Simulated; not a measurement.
# Run report: W16BS31, geometry relaxation (part 1 of 4)

The run: geometry relaxation of W16BS31 (defect cell, 48 atoms in the cell). Method and program: DFT PBE, scalar-relativistic, plane waves, PAW, spin-polarised.

The structure derives from a Materials Project entry. Figures and captions count atoms from 1; the log counts them from 0 in places.

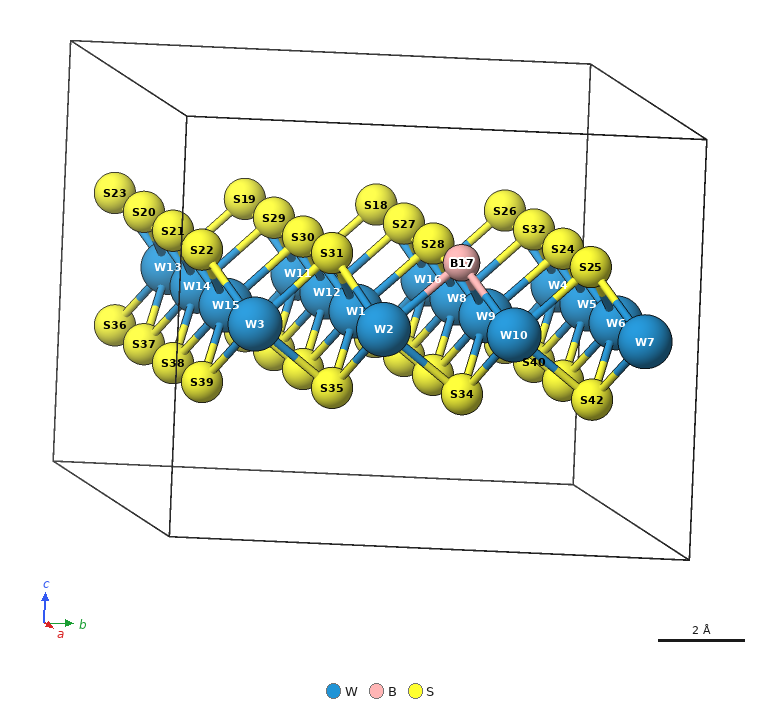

*The input geometry (ball-and-stick view of the cell of the calculation, with the vacuum cut short, seen slightly off an axis; atoms are numbered from 1 in the order of the input). An atom can appear more than once, as a periodic image.*

Near neighbours in the periodic cell (some may lie outside the picture): W has 6 S at 2.38 to 2.45 Å; W has 1 B at 2.31 to 2.41 Å and 5 S at 2.36 to 2.46 Å; B has 3 W at 2.31 to 2.41 Å; S has 3 W at 2.36 to 2.46 Å.

Input
```yaml
crystal:
  lattice:
    - [6.367032, 11.028024, 0.0]
    - [12.734065, 0.0, 0.0]
    - [1.591758, 2.757006, -16.950578]
  atoms:
    - { symbol: W, position: [0.666667, 0.416666, 0.0] }
    - { symbol: W, position: [0.9221035103, 0.4124788447, 0.0011997893], spin: 0.5 }
    - { symbol: W, position: [0.916667, 0.166666, 0.0] }
    - { symbol: W, position: [0.166667, 0.916666, 0.0] }
    - { symbol: W, position: [0.416667, 0.916666, 0.0] }
    - { symbol: W, position: [0.666667, 0.916666, 0.0] }
    - { symbol: W, position: [0.916667, 0.916666, 0.0] }
    - { symbol: W, position: [0.416667, 0.666666, 0.0] }
    - { symbol: W, position: [0.669639638, 0.6654738968, 0.0019674029], spin: 0.5 }
    - { symbol: W, position: [0.9165297893, 0.6648394379, 0.0012355773], spin: 0.5 }
    - { symbol: W, position: [0.166667, 0.416666, 0.0] }
    - { symbol: W, position: [0.416667, 0.416666, 0.0] }
    - { symbol: W, position: [0.166667, 0.166666, 0.0] }
    - { symbol: W, position: [0.416667, 0.166666, 0.0] }
    - { symbol: W, position: [0.666667, 0.166666, 0.0] }
    - { symbol: W, position: [0.166667, 0.666666, 0.0] }
    - { symbol: B, position: [0.8076416711, 0.5830242994, 0.0896454082], spin: 0.5 }
    - { symbol: S, position: [0.0579251354, 0.5864945203, 0.0921250552] }
    - { symbol: S, position: [0.0613218935, 0.3330110583, 0.0919848572] }
    - { symbol: S, position: [0.310333, 0.083334, 0.092] }
    - { symbol: S, position: [0.560333, 0.083334, 0.092] }
    - { symbol: S, position: [0.810333, 0.083334, 0.092] }
    - { symbol: S, position: [0.060333, 0.083334, 0.092] }
    - { symbol: S, position: [0.5614993327, 0.8331689143, 0.0915817672] }
    - { symbol: S, position: [0.8106641148, 0.8308738503, 0.0922225866] }
    - { symbol: S, position: [0.060333, 0.833334, 0.092] }
    - { symbol: S, position: [0.310333, 0.583334, 0.092] }
    - { symbol: S, position: [0.5595116673, 0.5842770162, 0.0904511873] }
    - { symbol: S, position: [0.310333, 0.333334, 0.092] }
    - { symbol: S, position: [0.560333, 0.333334, 0.092] }
    - { symbol: S, position: [0.8068814183, 0.3339701688, 0.0951177802] }
    - { symbol: S, position: [0.310333, 0.833334, 0.092] }
    - { symbol: S, position: [0.606333, 0.583334, 0.908] }
    - { symbol: S, position: [0.859399126, 0.5825262146, 0.9076509125] }
    - { symbol: S, position: [0.856333, 0.333334, 0.908] }
    - { symbol: S, position: [0.106333, 0.083334, 0.908] }
    - { symbol: S, position: [0.356333, 0.083334, 0.908] }
    - { symbol: S, position: [0.606333, 0.083334, 0.908] }
    - { symbol: S, position: [0.856333, 0.083334, 0.908] }
    - { symbol: S, position: [0.356333, 0.833334, 0.908] }
    - { symbol: S, position: [0.606333, 0.833334, 0.908] }
    - { symbol: S, position: [0.856333, 0.833334, 0.908] }
    - { symbol: S, position: [0.106333, 0.583334, 0.908] }
    - { symbol: S, position: [0.356333, 0.583334, 0.908] }
    - { symbol: S, position: [0.106333, 0.333334, 0.908] }
    - { symbol: S, position: [0.356333, 0.333334, 0.908] }
    - { symbol: S, position: [0.606333, 0.333334, 0.908] }
    - { symbol: S, position: [0.106333, 0.833334, 0.908] }
magnetization:
  spin_polarized: true
basis:
  ecutwfc: 420
  fft_grid_basis: typed
kpoints:
  mp_grid: { grid: [1, 1, 1] }
hamiltonian:
  xc: pbe
  pseudopotentials: { kind: paw }
scf:
  occupations: { method: gaussian, width: 0.05 }
output:
  forces: true
  stress: false
  eigenvalues: false
  bader: false
  write_density: false
  volumetric_format: npy
  populations: true
relax:
  adjacent_minimum: "off"
  max_steps: 30
  f_tol: 0.05
```

Hardware: 4 threads of Arm Neoverse V1, 24 GiB of memory available, shared host.

Command:
```bash
dft run input.yaml --threads 4 --pin off --max-ram 10240MiB --backend cpu --events-out ev --progress --plain --runs-dir out
```

The program's output
```
settings of this run that can trade accuracy for cost: output.eigenvalues: false. Do not mix this run's numbers with those of runs without the same settings; the input reference describes each key
Engine: dft, aarch64-unknown-linux-gnu
Pseudopotentials: kind: paw
Pseudopotential: W, paw, valence charge 14, recommended cutoff 420 eV (normal), W.paw
Pseudopotential: B, paw, valence charge 3, recommended cutoff 420 eV (normal), B.paw
Pseudopotential: S, paw, valence charge 6, recommended cutoff 420 eV (normal), S.paw
Functional definition: PBE
  parameter kappa = 0.804
  parameter beta = 0.06672455060314922
  exchange = pbe_x(kappa = kappa, mu = beta*pi^2/3)
  correlation = pbe_c(beta = beta)
Crystal: 48 atoms, lattice volume = 2380.396 Å³
Basis set: ecut = 420 eV, 46563 PW (Γ), exchange–correlation on 180×180×240 points (8 copies of the dense FFT grid, shifted against one another)
Bands: 256, of which v1, the nominal top of the filled ones, is band 207 counted from 1 (206 counted from 0)
Symmetry: 1 space group operations
Space group: P1 (ITA 1), of the structure as read, at distance tolerance 1.3e-4 Å
Magnetic group: BNS 1.1 (UNI 1), of the structure as read, at distance tolerance 1.3e-4 Å
k-points: 1
Non-local potential: W, projectors of the file, l = 0: 3, l = 1: 2, l = 2: 2, l = 3: 1
Non-local potential: B, projectors of the file, l = 0: 2, l = 1: 2, l = 2: 1
Non-local potential: S, projectors of the file, l = 0: 2, l = 1: 2, l = 2: 2
PAW form: soft (Blöchl's): semilocal exchange-correlation on the pseudo side does not see the compensation charge
PAW one-centre angular grid: W, 590 points (default); XC on 64 Gauss nodes
PAW one-centre angular grid: B, 110 points (default); XC on 64 Gauss nodes
PAW one-centre angular grid: S, 110 points (default); XC on 64 Gauss nodes
Initial density: superposition of atomic densities (neutral atoms: chi_scale 0, normalization atom)
Starting moments: Σ|m| = 2 μB on 4 of 48 sites
Initial wavefunctions: pseudopotential atomic-orbital guess
Functional: x = pbe(κ = 0.804, μ = 0.2195149727645171), c = pbe(β = 0.06672455060314922)
SCF iter   1: F=—  HF=-194317.854876 eV  |F-HF|=—  |Δ(HF+E_count)|=         —  Δρ=1.46e-2 (↑1.46e-2 ↓1.42e-2)  dr2=2.23e1  dr2_m=7.08e-2  M=1.000 μB ∫|m|=1.496 μB  β_m=0.30  ethr=3.10e-3  ⟨swp⟩=7.0  Hψ=2380  notcnv=0
Mixer restart at iter 1: flushing history
preconditioner: auto → Resta (q_TF=auto, 2.038 Å⁻¹)  ε∞=3.2  [insulator: Δε(μ)=0.174 eV  Ē_g=8.635 eV  σ=0.050 eV  W_gap=0.99  n_scr=330 (ndim 8)  ℏωp=12.8 eV  f_vac=0.600  D(μ)=1.11/eV (n_scr^D=0)  ε∞_Penn≈3.2  vacuum switching on, ρ_ref=5.4e-3 e/Å³]
spin=Collinear: Resta preconditioning applied to the charge; magnetization (m = ρ↑ − ρ↓) channel mixes plain (no charge-response kernel on spin).
SCF iter   2: F=—  HF=-194313.770313 eV  |F-HF|=—  |Δ(HF+E_count)|=    4.08e0  Δρ=8.94e-3 (↑8.94e-3 ↓8.71e-3)  dr2=8.35e0  dr2_m=4.10e-2  M=1.000 μB ∫|m|=1.442 μB  β_m=0.47  ethr=3.10e-3  ⟨swp⟩=3.0  Hψ=889  notcnv=0  defer=85
SCF iter   3: F=—  HF=-194312.371057 eV  |F-HF|=—  |Δ(HF+E_count)|=    1.40e0  Δρ=3.67e-3 (↑3.57e-3 ↓3.67e-3)  dr2=1.58e0  dr2_m=9.76e-3  M=1.000 μB ∫|m|=1.342 μB  β_m=0.48  ethr=2.02e-3  ⟨swp⟩=3.0  Hψ=760  notcnv=0  defer=85
SCF iter   4: F=—  HF=-194312.341637 eV  |F-HF|=—  |Δ(HF+E_count)|=   2.94e-2  Δρ=1.38e-3 (↑1.38e-3 ↓1.33e-3)  dr2=2.00e-1  dr2_m=3.31e-3  M=1.000 μB ∫|m|=1.291 μB  β_m=0.54  ethr=3.82e-4  ⟨swp⟩=3.5  Hψ=818  notcnv=0  defer=83
SCF iter   5: F=—  HF=-194312.351369 eV  |F-HF|=—  |Δ(HF+E_count)|=         —  Δρ=6.55e-4 (↑6.22e-4 ↓6.55e-4)  dr2=7.22e-2  dr2_m=2.46e-3  M=1.000 μB ∫|m|=1.256 μB  β_m=0.54  ethr=4.83e-5  ⟨swp⟩=2.0  Hψ=769  notcnv=0  defer=83
SCF iter   6: F=—  HF=-194312.351562 eV  |F-HF|=—  |Δ(HF+E_count)|=   1.94e-4  Δρ=3.29e-4 (↑3.13e-4 ↓3.29e-4)  dr2=2.16e-2  dr2_m=6.65e-4  M=1.000 μB ∫|m|=1.271 μB  β_m=0.49  ethr=1.75e-5  ⟨swp⟩=2.5  Hψ=752  notcnv=0  defer=83
SCF iter   7: F=—  HF=-194312.350310 eV  |F-HF|=—  |Δ(HF+E_count)|=   1.25e-3  Δρ=2.00e-4 (↑2.00e-4 ↓1.86e-4)  dr2=2.93e-3  dr2_m=4.27e-4  M=1.000 μB ∫|m|=1.276 μB  β_m=0.65  ethr=5.22e-6  ⟨swp⟩=2.0  Hψ=804  notcnv=0  defer=83
SCF iter   8: F=—  HF=-194312.351488 eV  |F-HF|=—  |Δ(HF+E_count)|=   1.18e-3  Δρ=1.12e-4 (↑1.12e-4 ↓9.26e-5)  dr2=1.72e-3  dr2_m=1.22e-4  M=1.000 μB ∫|m|=1.297 μB  β_m=0.56  ethr=7.10e-7  ⟨swp⟩=2.0  Hψ=736  notcnv=0  defer=83
SCF iter   9: F=—  HF=-194312.351515 eV  |F-HF|=—  |Δ(HF+E_count)|=   2.68e-5  Δρ=5.60e-5 (↑5.60e-5 ↓5.07e-5)  dr2=1.59e-4  dr2_m=4.81e-5  M=1.000 μB ∫|m|=1.307 μB  β_m=0.58  ethr=4.18e-7  ⟨swp⟩=2.0  Hψ=735  notcnv=0  defer=83
SCF iter  10: F=—  HF=-194312.351587 eV  |F-HF|=—  |Δ(HF+E_count)|=   7.27e-5  Δρ=3.73e-5 (↑3.73e-5 ↓3.62e-5)  dr2=3.17e-5  dr2_m=2.61e-5  M=1.000 μB ∫|m|=1.315 μB  β_m=0.70  ethr=3.84e-8  ⟨swp⟩=3.0  Hψ=1025  notcnv=0  defer=83
SCF iter  11: F=—  HF=-194312.351650 eV  |F-HF|=—  |Δ(HF+E_count)|=   6.28e-5  Δρ=2.98e-5 (↑2.98e-5 ↓2.86e-5)  dr2=5.98e-5  dr2_m=1.56e-5  M=1.000 μB ∫|m|=1.322 μB  β_m=0.74  ethr=7.67e-9  ⟨swp⟩=3.0  Hψ=1118  notcnv=0  defer=83
SCF iter  12: F=—  HF=-194312.351695 eV  |F-HF|=—  |Δ(HF+E_count)|=   4.47e-5  Δρ=2.03e-5 (↑2.03e-5 ↓1.98e-5)  dr2=4.37e-5  dr2_m=6.76e-6  M=1.000 μB ∫|m|=1.329 μB  β_m=0.67  ethr=7.67e-9  ⟨swp⟩=3.0  Hψ=1029  notcnv=0  defer=83
SCF iter  13: F=—  HF=-194312.351716 eV  |F-HF|=—  |Δ(HF+E_count)|=   2.11e-5  Δρ=1.16e-5 (↑1.16e-5 ↓1.16e-5)  dr2=1.37e-5  dr2_m=2.07e-6  M=1.000 μB ∫|m|=1.336 μB  β_m=0.64  ethr=7.67e-9  ⟨swp⟩=3.0  Hψ=1074  notcnv=0  defer=83
SCF iter  14: F=—  HF=-194312.351722 eV  |F-HF|=—  |Δ(HF+E_count)|=   5.62e-6  Δρ=6.26e-6 (↑6.26e-6 ↓5.73e-6)  dr2=3.53e-6  dr2_m=4.58e-7  M=1.000 μB ∫|m|=1.340 μB  β_m=0.67  ethr=3.32e-9  ⟨swp⟩=2.0  Hψ=1786  notcnv=0
SCF iter  15: F=-194312.351722 eV  HF=-194312.351724 eV  |F-HF|=1.95e-6  |Δ(HF+E_count)|=   2.72e-6  Δρ=4.11e-6 (↑3.40e-6 ↓4.11e-6)  dr2=2.54e-6  dr2_m=1.46e-7  M=1.000 μB ∫|m|=1.342 μB  ethr=8.54e-10  ⟨swp⟩=4.0  Hψ=1132  notcnv=0
SCF 1 converged in 15 iterations: F = -194312.351722 eV  dr2 = 2.54e-6
  greatest PAW one-centre occupation: 1.000 electrons in one spin orbital (limit 2), on the W atom at site 9 (counted from 0), in its partial waves of l = 0
relax step   1: F+E_penalty+E_count = -194312.35172229 eV  Δ(F+E_penalty+E_count) = +0.000e0 eV  max|allowed force component| = 4.006e0 eV/Å  Δτ_max = 0.0000 Å  (15 SCF iters, dr2 threshold 6.25e-5 eV, accepted)
Initial density: handed on by an earlier stage of this run
Starting moments: Σ|m| = 2 μB on 4 of 48 sites; this step starts from the density that it was given
Initial wavefunctions: those handed on with the density
iter 1 solved again at ethr=4.97e-5 eV; its pass at ethr=3.10e-3 eV (dr2=2.05e-1 eV) is discarded
SCF iter   1: F=—  HF=-194313.071033 eV  |F-HF|=—  |Δ(HF+E_count)|=         —  Δρ=1.45e-3 (↑1.43e-3 ↓1.45e-3)  dr2=2.08e-1  dr2_m=6.49e-3  M=1.000 μB ∫|m|=1.248 μB  β_m=0.65  ethr=4.97e-5  ⟨swp⟩=2.0  Hψ=1713  notcnv=0  defer=83
preconditioner: auto → Resta (q_TF=auto, 2.038 Å⁻¹)  ε∞=3.4  [insulator: Δε(μ)=0.258 eV  Ē_g=8.293 eV  σ=0.050 eV  W_gap=1.00  n_scr=330 (ndim 8)  ℏωp=12.8 eV  f_vac=0.611  D(μ)=0.03/eV (n_scr^D=0)  ε∞_Penn≈3.4  vacuum switching on, ρ_ref=5.0e-3 e/Å³]
spin=Collinear: Resta preconditioning applied to the charge; magnetization (m = ρ↑ − ρ↓) channel mixes plain (no charge-response kernel on spin).
SCF iter   2: F=—  HF=-194313.165278 eV  |F-HF|=—  |Δ(HF+E_count)|=   9.42e-2  Δρ=5.63e-4 (↑5.63e-4 ↓5.19e-4)  dr2=2.82e-2  dr2_m=1.40e-3  M=1.000 μB ∫|m|=1.242 μB  β_m=0.54  ethr=4.97e-5  ⟨swp⟩=3.0  Hψ=933  notcnv=0  defer=83
SCF iter   3: F=—  HF=-194313.171313 eV  |F-HF|=—  |Δ(HF+E_count)|=   6.04e-3  Δρ=3.53e-4 (↑3.19e-4 ↓3.53e-4)  dr2=2.26e-2  dr2_m=5.39e-4  M=1.000 μB ∫|m|=1.237 μB  β_m=0.50  ethr=6.83e-6  ⟨swp⟩=2.0  Hψ=829  notcnv=0  defer=83
SCF iter   4: F=—  HF=-194313.173057 eV  |F-HF|=—  |Δ(HF+E_count)|=   1.74e-3  Δρ=1.52e-4 (↑1.42e-4 ↓1.52e-4)  dr2=1.88e-3  dr2_m=1.99e-4  M=1.000 μB ∫|m|=1.233 μB  β_m=0.60  ethr=5.47e-6  ⟨swp⟩=2.0  Hψ=741  notcnv=0  defer=83
SCF iter   5: F=—  HF=-194313.173717 eV  |F-HF|=—  |Δ(HF+E_count)|=   6.59e-4  Δρ=8.78e-5 (↑8.78e-5 ↓7.30e-5)  dr2=1.32e-3  dr2_m=4.99e-5  M=1.000 μB ∫|m|=1.229 μB  β_m=0.54  ethr=4.56e-7  ⟨swp⟩=3.0  Hψ=999  notcnv=0  defer=83
SCF iter   6: F=—  HF=-194313.173749 eV  |F-HF|=—  |Δ(HF+E_count)|=   3.24e-5  Δρ=3.37e-5 (↑3.37e-5 ↓3.16e-5)  dr2=8.63e-5  dr2_m=1.59e-5  M=1.000 μB ∫|m|=1.226 μB  β_m=0.57  ethr=3.20e-7  ⟨swp⟩=2.0  Hψ=735  notcnv=0  defer=83
iter 7 did not close the SCF: its close was put off for a magnetic moment that had not settled (scf_convergence_deferred on its scf_iter line)
SCF iter   7: F=-194313.173768 eV  HF=-194313.173793 eV  |F-HF|=2.56e-5  |Δ(HF+E_count)|=   4.42e-5  Δρ=1.92e-5 (↑1.92e-5 ↓1.89e-5)  dr2=4.15e-5  dr2_m=4.81e-6  M=1.000 μB ∫|m|=1.225 μB  β_m=0.58  ethr=2.09e-8  ⟨swp⟩=2.5  Hψ=1787  notcnv=0
iter 8 did not close the SCF: its close was put off for a magnetic moment that had not settled (scf_convergence_deferred on its scf_iter line)
SCF iter   8: F=-194313.173794 eV  HF=-194313.173805 eV  |F-HF|=1.16e-5  |Δ(HF+E_count)|=   1.20e-5  Δρ=1.26e-5 (↑1.18e-5 ↓1.26e-5)  dr2=1.74e-5  dr2_m=1.90e-6  M=1.000 μB ∫|m|=1.224 μB  β_m=0.56  ethr=1.01e-8  ⟨swp⟩=2.0  Hψ=1399  notcnv=0
iter 9 did not close the SCF: its close was put off for a magnetic moment that had not settled (scf_convergence_deferred on its scf_iter line)
SCF iter   9: F=-194313.173808 eV  HF=-194313.173809 eV  |F-HF|=1.28e-6  |Δ(HF+E_count)|=   3.80e-6  Δρ=6.93e-6 (↑6.21e-6 ↓6.93e-6)  dr2=3.11e-6  dr2_m=7.26e-7  M=1.000 μB ∫|m|=1.223 μB  β_m=0.69  ethr=4.21e-9  ⟨swp⟩=1.0  Hψ=1255  notcnv=0
SCF iter  10: F=-194313.173810 eV  HF=-194313.173812 eV  |F-HF|=1.55e-6  |Δ(HF+E_count)|=   2.43e-6  Δρ=3.62e-6 (↑3.62e-6 ↓3.42e-6)  dr2=2.03e-6  dr2_m=1.69e-7  M=1.000 μB ∫|m|=1.222 μB  ethr=7.53e-10  ⟨swp⟩=1.0  Hψ=1543  notcnv=0
SCF 2 converged in 10 iterations: F = -194313.173810 eV  dr2 = 2.03e-6
[... from here on the iterations of each SCF are left out, up to the last one ...]
relax step   2: F+E_penalty+E_count = -194313.17381015 eV  Δ(F+E_penalty+E_count) = -8.221e-1 eV  max|allowed force component| = 2.270e0 eV/Å  Δτ_max = 0.1949 Å  (10 SCF iters, dr2 threshold 1.00e-4 eV, accepted)
preconditioner: auto → Resta (q_TF=auto, 2.038 Å⁻¹)  ε∞=3.4  [insulator: Δε(μ)=0.285 eV  Ē_g=8.303 eV  σ=0.050 eV  W_gap=1.00  n_scr=330 (ndim 8)  ℏωp=12.8 eV  f_vac=0.611  D(μ)=0.01/eV (n_scr^D=0)  ε∞_Penn≈3.4  vacuum switching on, ρ_ref=5.0e-3 e/Å³]
spin=Collinear: Resta preconditioning applied to the charge; magnetization (m = ρ↑ − ρ↓) channel mixes plain (no charge-response kernel on spin).
SCF 3 converged in 8 iterations: F = -194313.499106 eV  dr2 = 7.76e-6
relax step   3: F+E_penalty+E_count = -194313.49910612 eV  Δ(F+E_penalty+E_count) = -3.253e-1 eV  max|allowed force component| = 5.819e-1 eV/Å  Δτ_max = 0.1949 Å  (8 SCF iters, dr2 threshold 1.00e-4 eV, accepted)
preconditioner: auto → Resta (q_TF=auto, 2.038 Å⁻¹)  ε∞=3.4  [insulator: Δε(μ)=0.271 eV  Ē_g=8.302 eV  σ=0.050 eV  W_gap=1.00  n_scr=330 (ndim 8)  ℏωp=12.8 eV  f_vac=0.611  D(μ)=0.01/eV (n_scr^D=0)  ε∞_Penn≈3.4  vacuum switching on, ρ_ref=5.0e-3 e/Å³]
spin=Collinear: Resta preconditioning applied to the charge; magnetization (m = ρ↑ − ρ↓) channel mixes plain (no charge-response kernel on spin).
SCF 4 converged in 9 iterations: F = -194313.587008 eV  dr2 = 1.51e-6
relax step   4: F+E_penalty+E_count = -194313.58700783 eV  Δ(F+E_penalty+E_count) = -8.790e-2 eV  max|allowed force component| = 1.498e-1 eV/Å  Δτ_max = 0.1355 Å  (9 SCF iters, dr2 threshold 2.23e-5 eV, accepted)
preconditioner: auto → Resta (q_TF=auto, 2.038 Å⁻¹)  ε∞=3.4  [insulator: Δε(μ)=0.263 eV  Ē_g=8.307 eV  σ=0.050 eV  W_gap=1.00  n_scr=330 (ndim 8)  ℏωp=12.8 eV  f_vac=0.611  D(μ)=0.02/eV (n_scr^D=0)  ε∞_Penn≈3.4  vacuum switching on, ρ_ref=5.0e-3 e/Å³]
spin=Collinear: Resta preconditioning applied to the charge; magnetization (m = ρ↑ − ρ↓) channel mixes plain (no charge-response kernel on spin).
SCF 5 converged in 12 iterations: F = -194313.596717 eV  dr2 = 7.05e-9
relax step   5: F+E_penalty+E_count = -194313.59671688 eV  Δ(F+E_penalty+E_count) = -9.709e-3 eV  max|allowed force component| = 1.158e-1 eV/Å  Δτ_max = 0.0678 Å  (12 SCF iters, accepted)
```

Run time: the run behind this (48 atoms in its input) needed 5 min of wall time on 4 threads of Arm Neoverse V1. The machine was shared with other jobs. The program was a development build.
